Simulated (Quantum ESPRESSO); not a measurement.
# Near-edge structure at the O K edge of GdAlO3 (Pm-3m), part 2 of 4

Aim: the near-edge shape at the O K edge of GdAlO3 (Pm-3m), and what the core hole does to it.

Quantum ESPRESSO 7.5; X-ray absorption near-edge structure, plane-wave PAW PBEsol, one-electron final states by a Lanczos continued fraction.

So far. Step 2 (The field without a hole): The mesh shows a gap of 2.94 eV, so the hole is first treated in a charged cell, without the excited electron. Step 3 (Spectrum without a core hole, O atom 3): Main maxima below 24 eV (height): 4.1 eV (1.81), 7.9 eV (1.27), 11.9 eV (2.10), 14.0 eV (1.69), 17.8 eV (0.93) and 19.2 eV (1.00). A K edge sees empty p states on the absorber.

## (6) The atom with a core hole

Level of this step: all-electron atom with a core hole and its PAW potential, PBEsol, scalar-relativistic (Quantum ESPRESSO).

The frozen core must hold the hole, so the absorber gets a data set of its own.

Input file O.pbesol-n-kjpaw-1sch.ld1.in:

```
&input
   title='O', zed=8., rel=1, iswitch=3, dft='PBESOL',
   config='1s1 2s2 2p5'
/
&inputp
   file_pseudopw='O.pbesol-n-kjpaw-1sch.UPF', author='',
   lpaw=.true.,
   pseudotype=3,
   lloc=-1,
   rcloc=1.1,
   which_augfun='PSQ',
   rmatch_augfun_nc=.true.,
   nlcc=.true.,
   new_core_ps=.true.,
   rcore=0.7,
   tm=.true.,
   zval=7,
   lgipaw_reconstruction=.true., use_paw_as_gipaw=.true.
/
4
2S  1  0  2.00  0.00  1.00  1.30  0.0
2S  1  0  0.00  1.00  1.00  1.30  0.0
2P  2  1  5.00  0.00  0.90  1.35  0.0
2P  2  1  0.00  0.05  0.90  1.35  0.0
```

On the command line:

```console
> ld1.x < O.pbesol-n-kjpaw-1sch.ld1.in > O.pbesol-n-kjpaw-1sch.ld1.out
```

Log:

```text
     [... banner and references ...]
PAW data will be used for GIPAW calculation
     --------------------------- All-electron run ----------------------------

     O
     scalar relativistic calculation

     atomic number is  8.00
     dft =PBESOL   lsd =0 sic =0 latt =0  beta=0.20 tr2=1.0E-14
     Exchange-correlation= PBESOL
                           (   1   4  10   8   0   0   0)
     mesh =1095 r(mesh) =  99.04343 a.u. xmin = -7.00 dx = 0.01250
     1 Ry =  13.60569312 eV, c = 137.03599908

     n l     nl                  e(Ry)          e(Ha)          e(eV)
     1 0     1S 1( 1.00)       -42.0918       -21.0459      -572.6886
     2 0     2S 1( 2.00)        -1.9341        -0.9671       -26.3152
     2 1     2P 1( 5.00)        -0.8492        -0.4246       -11.5534

     final scf error:  7.9E-15 reached in  21 iterations

     Etot =    -110.333738 Ry,     -55.166869 Ha,   -1501.166979 eV

     Ekin =     109.962805 Ry,      54.981402 Ha,    1496.120178 eV
     Encl =    -271.267939 Ry,    -135.633970 Ha,   -3690.788338 eV
     Eh   =      64.057535 Ry,      32.028767 Ha,     871.547163 eV
     Exc  =     -13.086138 Ry,      -6.543069 Ha,    -178.045982 eV

     normalization and overlap integrals

     s(1S/1S) =  1.000000  <r> =   0.1927  <r2> =    0.0500  r(max) =   0.1266
     s(1S/2S) = -0.000242
     s(2S/2S) =  1.000000  <r> =   1.0681  <r2> =    1.3914  r(max) =   0.8151
     s(2P/2P) =  1.000000  <r> =   1.0976  <r2> =    1.6046  r(max) =   0.7104

     ------------------------ End of All-electron run ------------------------

     --------------------- Generating PAW atomic setup --------------------

      Generating local potential from pseudized AE potential:
      Matching radius rcloc =   1.1000

[...]
(   1   4  10   8   0   0   0)
     mesh =1095 r(mesh) =  99.04343 a.u. xmin = -7.00 dx = 0.01250
     1 Ry =  13.60569312 eV, c = 137.03599908

     n l     nl                  e(Ry)          e(Ha)          e(eV)
[...]
final scf error:  7.9E-15 reached in  21 iterations

     Etot =    -110.333738 Ry,     -55.166869 Ha,   -1501.166979 eV

     Ekin =     109.962805 Ry,      54.981402 Ha,    1496.120178 eV
     Encl =    -271.267939 Ry,    -135.633970 Ha,   -3690.788338 eV
     Eh   =      64.057535 Ry,      32.028767 Ha,     871.547163 eV
     Exc  =     -13.086138 Ry,      -6.543069 Ha,    -178.045982 eV

     normalization and overlap integrals

     s(1S/1S) =  1.000000  <r> =   0.1927  <r2> =    0.0500  r(max) =   0.1266
     s(1S/2S) = -0.000242
     s(2S/2S) =  1.000000  <r> =   1.0681  <r2> =    1.3914  r(max) =   0.8151
     s(2P/2P) =  1.000000  <r> =   1.0976  <r2> =    1.6046  r(max) =   0.7104

     ------------------------ End of All-electron run ------------------------

     ---------------------- Testing the pseudopotential ----------------------

     O
     scalar relativistic calculation

     atomic number is  8.00   valence charge is  7.00
     dft = SLA  PW   PSX  PSC   lsd =0 sic =0 latt =0  beta=0.20 tr2=1.0E-14
     mesh =1095 r(mesh) =  99.04343 xmin = -7.00 dx = 0.01250

     n l     nl             e AE (Ry)        e PS (Ry)    De AE-PS (Ry)
     1 0     2S   1( 2.00)       -1.93413       -1.93414        0.00000
     2 1     2P   1( 5.00)       -0.84916       -0.84916        0.00001

     eps = 4.7E-15  iter =  4

     Etot =    -110.333738 Ry,     -55.166869 Ha,   -1501.166979 eV
     Etotps =   -51.199817 Ry,     -25.599909 Ha,    -696.609003 eV

     Ekin =      48.281940 Ry,      24.140970 Ha,     656.909257 eV
     Encl =    -128.188770 Ry,     -64.094385 Ha,   -1744.097060 eV
     Ehrt =      41.793146 Ry,      20.896573 Ha,     568.624721 eV
     Ecxc =     -13.086134 Ry,      -6.543067 Ha,    -178.045921 eV
     (Ecc =      -0.074215 Ry,      -0.037107 Ha,      -1.009745 eV)

     ---------------------- End of pseudopotential test ----------------------
```

Wall time 0.62 s (1 MPI rank of Arm Neoverse V2, shared host); peak memory 0.12 GiB.

Removing the core electron and adding it to the valence shell costs the free atom 532.9 eV.

## (7) Supercell with FCH, O atom 3

The holes are 5.3 Å apart. The excited electron is left out and a uniform background balances the charge.

Input file scf.in:

```
&control
   calculation='scf', prefix='x', pseudo_dir='../pp', outdir='tmp', tprnfor=.true.
/
&system
   ibrav=0, nat=10, ntyp=4, nbnd=36
   ecutwfc=50, ecutrho=360
   occupations='fixed'
   tot_charge=1
/
&electrons
   conv_thr=1.0e-07, electron_maxstep=120
   mixing_beta=0.5
/
ATOMIC_SPECIES
Gd 1.0 Gd.pbesol-spdn-kjpaw.UPF
Al 1.0 Al.pbesol-nl-kjpaw.UPF
O0 1.0 O.pbesol-n-kjpaw-1sch.UPF
O 1.0 O.pbesol-n-kjpaw.UPF
CELL_PARAMETERS angstrom
  3.73532800 0.00000000 3.73532800
  0.00000000 3.73532800 3.73532800
  -3.73532800 -3.73532800 0.00000000
ATOMIC_POSITIONS crystal
Gd   0.00000000 0.00000000 0.00000000
Gd   0.50000000 0.50000000 0.50000000
Al   0.25000000 0.25000000 0.75000000
Al   0.75000000 0.75000000 0.25000000
O0   0.00000000 0.00000000 0.50000000
O    0.50000000 0.50000000 0.00000000
O    0.50000000 0.00000000 0.00000000
O    0.00000000 0.50000000 0.50000000
O    0.00000000 0.50000000 0.00000000
O    0.50000000 0.00000000 0.50000000
K_POINTS automatic
4 4 4 0 0 0
```

On the command line:

```console
> OMP_NUM_THREADS=1 mpirun --oversubscribe --bind-to none -np 4 pw.x -nk 4 -in scf.in > scf.out
```

Log:

```text
     [... banner and references ...]
[banner, memory and clock lines left out]
using ibrav=0 with symmetry is DISCOURAGED, use correct ibrav instead

     G-vector sticks info

     bravais-lattice index     =            0
     lattice parameter (alat)  =       9.9826  a.u.
     unit-cell volume          =     703.4169 (a.u.)^3
     number of atoms/cell      =           10
     number of atomic types    =            4
     number of electrons       =        64.00
     number of Kohn-Sham states=           36
     kinetic-energy cutoff     =      50.0000  Ry
     charge density cutoff     =     360.0000  Ry
     scf convergence threshold =      1.0E-07
     mixing beta               =       0.5000
     number of iterations used =            8  plain     mixing
     Exchange-correlation= SLA  PW   PSX  PSC
                           (   1   4  10   8   0   0   0)

     celldm(1)=   9.982576  celldm(2)=   0.000000  celldm(3)=   0.000000
     celldm(4)=   0.000000  celldm(5)=   0.000000  celldm(6)=   0.000000

     crystal axes: (cart. coord. in units of alat)
               a(1) = (   0.707107   0.000000   0.707107 )
               a(2) = (   0.000000   0.707107   0.707107 )
               a(3) = (  -0.707107  -0.707107   0.000000 )

     reciprocal axes: (cart. coord. in units 2 pi/alat)
               b(1) = (  0.707107 -0.707107  0.707107 )
               b(2) = ( -0.707107  0.707107  0.707107 )
               b(3) = ( -0.707107 -0.707107  0.707107 )

     PseudoPot. #1 for Gd:     Pseudo is Projector augmented-wave + core cor, Zval = 11.0

     PseudoPot. #2 for Al:     Pseudo is Projector augmented-wave + core cor, Zval =  3.0

     ../pp/O.pbesol-n-kjpaw-1sch.UPF
[...]
Davidson diagonalization with overlap
     ethr =  5.41E-10,  avg # of iterations =  5.3

     total energy              =   -1435.51396697 Ry
     estimated scf accuracy    <       0.00000013 Ry

     iteration # 26     ecut=    50.00 Ry     beta= 0.50
     Davidson diagonalization with overlap
     ethr =  1.97E-10,  avg # of iterations =  3.1

     End of self-consistent calculation

          k = 0.0000 0.0000 0.0000 (  4279 PWs)   bands (ev):

   -31.7704 -31.7230 -11.4425  -9.6358  -9.6358  -9.4194  -9.2235  -9.2235
    -9.1845  -6.9672  -5.7607  -5.7607  -4.9675  -4.8467   1.4580   3.6301
     3.6301   4.7519   6.6266   6.6266   7.5534   8.0987   8.5742   8.5742
     9.4950   9.8175  10.3613  10.3613  10.6500  11.2983  11.2983  11.3142
    13.9912  14.0551  15.4467  15.9681

     [... bands of 12 further k-points ...]

     highest occupied, lowest unoccupied level (ev):    11.3142   13.9912

!    total energy              =   -1435.51396697 Ry
     total all-electron energy =    -46902.512264 Ry
     estimated scf accuracy    <       0.00000001 Ry

     The total energy is the sum of the following terms:
     one-electron contribution =     -32.00652590 Ry
     hartree contribution      =      63.74604925 Ry
     xc contribution           =    -176.27256987 Ry
     ewald contribution        =    -319.29866532 Ry
     one-center paw contrib.   =    -971.68225513 Ry

     convergence has been achieved in  26 iterations

     Forces acting on atoms (cartesian axes, Ry/au):

     atom    1 type  1   force =     0.00000000   -0.00000000   -0.00000000
     atom    2 type  1   force =     0.00000000    0.00000000   -0.00000000
     atom    3 type  2   force =     0.00000000   -0.00000000    0.12135027
[...]
atom    9 type  4   force =    -0.00000000   -0.00000000    0.00000000
     atom   10 type  4   force =     0.00000000   -0.00000000   -0.00000000

     Total force =     0.171615     Total SCF correction =     0.000021

     XML data file, charge density, pseudopotentials, collected wavefunctions
```

Wall time 51 s (4 MPI ranks); peak memory 0.19 GiB; 3.4 min of CPU time.

Energy with the hole: -638141.189 eV, cores included.

## (8) Spectrum with FCH, O atom 3

The Lanczos recursion gives the spectrum without computing empty bands; each polarisation needs a run of its own on the full k mesh. xe0 is set between filled and empty states, and states below it are cut. The file of filecore holds the core orbital, taken from the hole-free data set.

Input file xspectra.in:

```
&input_xspectra
   calculation='xanes_dipole', edge='K'
   prefix='x', outdir='tmp', xiabs=3, xe0=12.6527
   xonly_plot=.false., x_save_file='xanes.sav'
   xniter=3000, xcheck_conv=20, xerror=0.005
   xcoordcrys=.false., xepsilon(1)=1, xepsilon(2)=0, xepsilon(3)=0
/
&plot
   xnepoint=413, xemin=-10, xemax=45, terminator=.true., cut_occ_states=.true.
   xgamma=0.4
/
&pseudos
   filecore='../O.wfc'
/
&cut_occ
   cut_desmooth=0.1, cut_stepl=0.05, cut_stepu=0.05, cut_ierror=1e-5
/
5 5 5 0 0 0
```

xspectra_1.in, as its differences from xspectra.in of step 8:

```diff
@@ -5,3 +5,3 @@
    xniter=3000, xcheck_conv=20, xerror=0.005
-   xcoordcrys=.false., xepsilon(1)=1, xepsilon(2)=0, xepsilon(3)=0
+   xcoordcrys=.false., xepsilon(1)=0, xepsilon(2)=0, xepsilon(3)=1
 /
```

On the command line:

```console
> OMP_NUM_THREADS=1 mpirun --oversubscribe --bind-to none -np 4 xspectra.x -nk 4 -in xspectra.in > xspectra.out
```

Log:

```text
     [... banner and references ...]
Reading input_file

     calculation: xanes_dipole

     xepsilon  [cartesian coordinates]:   1.000000   0.000000   0.000000

     xonly_plot: FALSE
        => complete calculation: Lanczos + spectrum plot

     filecore (core-wavefunction file): ../O.wfc

     main plot parameters:
        cut_occ_states: TRUE
        gamma_mode:  constant
        -> using xgamma [eV]:  0.40
        xemin [eV]: -10.00
        xemax [eV]:  45.00
        xnepoint:  413
        xe0 [eV]:  12.652700 (energy zero read in input file)

     WARNING: variable ef_r is obsolete

                      Reading SCF save directory: x.save

     tmp/x.save/

     Exchange-correlation= PBESOL
                           (   1   4  10   8   0   0   0)

     G-vector sticks info

                           Getting the Fermi energy

     From SCF save directory:
        ehomo [eV]:   11.3142 (highest occupied level)
        elumo [eV]:   13.9912 (lowest occupied level)
        ef    [eV]:   11.3142

     -> ef (in eV) will be written in x_save_file

                           Energy zero of the spectrum

     -> ef will NOT be used as energy zero of the spectrum
       (because xe0 read in input file)

     G-vector sticks info

     bravais-lattice index     =            0
     lattice parameter (alat)  =       9.9826  a.u.
     unit-cell volume          =     703.4169 (a.u.)^3
     number of atoms/cell      =           10
     number of atomic types    =            4
     number of electrons       =        64.00
     number of Kohn-Sham states=           36
     kinetic-energy cutoff     =      50.0000  Ry
     charge density cutoff     =     360.0000  Ry
     Exchange-correlation= PBESOL
                           (   1   4  10   8   0   0   0)

     celldm(1)=   9.982576  celldm(2)=   0.000000  celldm(3)=   0.000000
     celldm(4)=   0.000000  celldm(5)=   0.000000  celldm(6)=   0.000000

     crystal axes: (cart. coord. in units of alat)
               a(1) = (   0.707107   0.000000   0.707107 )
               a(2) = (   0.000000   0.707107   0.707107 )
               a(3) = (  -0.707107  -0.707107   0.000000 )

     reciprocal axes: (cart. coord. in units 2 pi/alat)
               b(1) = (  0.707107 -0.707107  0.707107 )
               b(2) = ( -0.707107  0.707107  0.707107 )
               b(3) = ( -0.707107 -0.707107  0.707107 )

     PseudoPot. #1 for Gd:     Pseudo is Projector augmented-wave + core cor, Zval = 11.0

     PseudoPot. #2 for Al:     Pseudo is Projector augmented-wave + core cor, Zval =  3.0

     ../pp/O.pbesol-n-kjpaw-1sch.UPF
     Pseudo is Projector augmented-wave + core cor, Zval =  7.0
     Shape of augmentation charge: PSQ
     Using radial grid of 1095 points,  4 beta functions with:
                l(1) =   0
                l(2) =   0
                l(3) =   1
                l(4) =   1
     Q(r) pseudized with 0 coefficients

     ../pp/O.pbesol-n-kjpaw.UPF
     Pseudo is Projector augmented-wave + core cor, Zval =  6.0
     Shape of augmentation charge: PSQ
     Using radial grid of 1095 points,  4 beta functions with:
                l(1) =   0
                l(2) =   0
                l(3) =   1
                l(4) =   1
     Q(r) pseudized with 0 coefficients

     atomic species   valence    mass     pseudopotential
     Gd               11.00     1.00000     Gd( 1.00)
     Al                3.00     1.00000     Al( 1.00)
     O0                7.00     1.00000     O ( 1.00)
     O                 6.00     1.00000     O ( 1.00)

     16 Sym. Ops., with inversion, found

   Cartesian axes

     site n.     atom                  positions (alat units)
         1        Gd     tau(   1) = (   0.0000000   0.0000000   0.0000000  )
         2        Gd     tau(   2) = (   0.0000000   0.0000000   0.7071068  )
         3        Al     tau(   3) = (  -0.3535534  -0.3535534   0.3535534  )
         4        Al     tau(   4) = (   0.3535534   0.3535534   1.0606602  )
         5        O0     tau(   5) = (  -0.3535534  -0.3535534   0.0000000  )
         6        O      tau(   6) = (   0.3535534   0.3535534   0.7071068  )
         7        O      tau(   7) = (   0.3535534   0.0000000   0.3535534  )
         8        O      tau(   8) = (  -0.3535534   0.0000000   0.3535534  )
         9        O      tau(   9) = (   0.0000000   0.3535534   0.3535534  )
        10        O      tau(  10) = (   0.0000000  -0.3535534   0.3535534  )

     number of k points=   125

     Number of k-points >= 100: set verbosity='high' to print them.

     Dense  grid:    81211 G-vectors     FFT dimensions: (  64,  64,  64)

     Smooth grid:    33487 G-vectors     FFT dimensions: (  48,  48,  48)

     The potential is recalculated from file :
     tmp/x.save/charge-density

     Starting wfcs are   58 atomic wfcs
     Checking if some PAW data can be deallocated...

               Reading core wavefunction file for the absorbing atom

     ../O.wfc successfully read

                              Attributing the PAW radii
                     for the absorbing atom [units: Bohr radius]

        PAW proj 1: r_paw(l= 0)= 1.95  (1.5*r_cut)
        PAW proj 2: r_paw(l= 0)= 1.95  (1.5*r_cut)
        PAW proj 3: r_paw(l= 1)= 2.03  (1.5*r_cut)
        PAW proj 4: r_paw(l= 1)= 2.03  (1.5*r_cut)

        NB: The calculation will not necessary use all these r_paw values.
            - For a edge in the electric-dipole approximation,
              only the r_paw(l=1) values are used.
            - For a K edge in the electric-quadrupole approximation,
              only the r_paw(l=2) values are used.

            - For a L2 or L3 edge in the electric-quadrupole approximation,

              all projectors (s, p and d) are used.

                          Starting XANES calculation
                     in the electric dipole approximation

     Method of calculation based on the Lanczos recursion algorithm
        - STEP 1: Construction of a kpoint-dependent Lanczos basis,
          in which the Hamiltonian is tridiagonal (each 'iter'
          corresponds to the calculation of one more Lanczos vector)
        - STEP 2: Calculation of the cross-section as a continued fraction
          averaged over the k-points.

     ... Begin STEP 1 ...

        Radial transition matrix element(s) used in the calculation of the
        initial vector of the Lanczos basis (|tilde{phi}_abs> normalized)
        | For PAW proj. (l=1) #1: radial matrix element =   0.159558625
        | For PAW proj. (l=1) #2: radial matrix element =   0.204266769

NB: the    32 k-point are not all listed below because npool=  4
        |-------------------------------------------------------------
        ! k-point #     1:  ( 0.0000,  0.0000,  0.0000),  0.0160,   1
        |-------------------------------------------------------------
 okvan= T
        |   Norm of the initial Lanczos vector: 0.11043036E+00
        |   Estimated error at iter     20:   1.00555910
        |   Estimated error at iter     40:   0.61032159
        |   Estimated error at iter     60:   0.15300504
        |   Estimated error at iter     80:   0.08076716
        |   Estimated error at iter    100:   0.03226963
[...]
!   => CONVERGED at iter    140 with error=  0.00045575
        |-------------------------------------------------------------
        ! k-point #     2:  (-0.1414, -0.1414,  0.1414),  0.0160,   1
        |-------------------------------------------------------------
 okvan= T
        |   Norm of the initial Lanczos vector: 0.11037234E+00
[...]
!   => CONVERGED at iter    360 with error=  0.00354919
        |-------------------------------------------------------------
     [... 29 further k-points ...]
        ! k-point #    32:  (-0.1414, -0.1414,  0.4243),  0.0160,   1
        |-------------------------------------------------------------
 okvan= T
        |   Norm of the initial Lanczos vector: 0.11038085E+00
[...]
|   Estimated error at iter    340:   0.00602982
        |   Estimated error at iter    360:   0.00797333
        |   Estimated error at iter    380:   0.00821211
        !   => CONVERGED at iter    400 with error=  0.00404211

     Results of STEP 1 successfully written in x_save_file
     x_save_file name:
     ->  xanes.sav
     x_save_file version:  2

     ... End STEP 1 ...

     ... Begin STEP 2 ...

     The spectrum is calculated using the following parameters:
        xe0 [eV]:   12.6527
        the occupied states are elimintate from the spectrum
        xemin [eV]: -10.00
        xemax [eV]:  45.00
        xnepoint:  413
        constant broadening parameter [eV]:    0.400
        Core level energy [eV]:  -543.1
         (from electron binding energy of neutral atoms in X-ray data booklet)

     Cross-section successfully written in xanes.dat

     ... End STEP 2 ...

                                END JOB XSpectra
```

Elapsed: 73 s, on 4 MPI ranks; peak memory 0.14 GiB; 4.8 min of CPU time.

The O K spectrum, O atom 3, full core hole (charged cell) (energy from the lowest empty level; intensity scaled to a mean of 1 over the first 20 eV; the points at xe0, where the cut of filled states can leave a spike, are interpolated):

```
E (eV)  intensity
  -2.0       0.04
  -0.5       0.09
   1.0       0.41
   2.5       1.57
   4.0       0.81
   5.5       0.42
   7.0       1.14
   8.5       1.30
  10.0       2.48
  11.5       1.40
  13.0       0.94
  14.5       0.52
  16.0       0.35
  17.5       0.69
  19.0       0.76
  20.5       0.49
  22.0       0.35
  23.5       0.53
  25.0       0.87
  26.5       0.55
  28.0       0.67
  29.5       0.62
  31.0       0.50
```

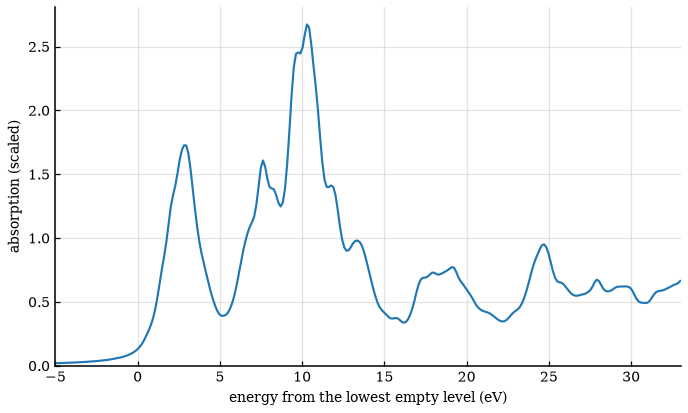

The O K edge, O atom 3, full core hole (charged cell): main maxima at 2.9, 7.6 and 10.3 eV.

Main maxima below 24 eV (height): 2.9 eV (1.73), 7.6 eV (1.61), 10.3 eV (2.67), 13.4 eV (0.98) and 19.1 eV (0.77). 

The hole costs E(hole) − E(ground) = 523.15 eV, and the lowest empty level of the hole cell lies at 13.99 eV, which puts the zero at 537.14 eV. One term is added: -8.91 eV, since the hole is spin-paired here and a spin-polarised one costs that much less in the free atom (computed apart). The photon energy is then 528.23 eV. The functional and the charged cell's background leave an error in such absolute values: in the free atom PBEsol prices this hole 2.1 eV below PBE (computed apart), and PBE is itself good to a few eV.

(Part 2 of 4 ends here.)

[Banner, clock and machine lines of the logs are left out without a mark of their own.]

[Logs are printed without paths, hosts, clocks, repeated set-up lines and the standing remarks that a program may print on its own settings, such as how far it seeks lower states.]

[Hosts, paths, dates, database ids (printed as entryN), source tags and the programs' standing remarks are cut or masked in the printed files.]

[Lists of maxima count a maximum above −3 eV only where it reaches 4 % of the highest in the window and stands out from its surroundings by 2 % of it (1.5 % where it reaches 55 %); shoulders and weaker maxima are passed over, and of the rest the first, up to two pre-edge ones and the few strongest are named.]
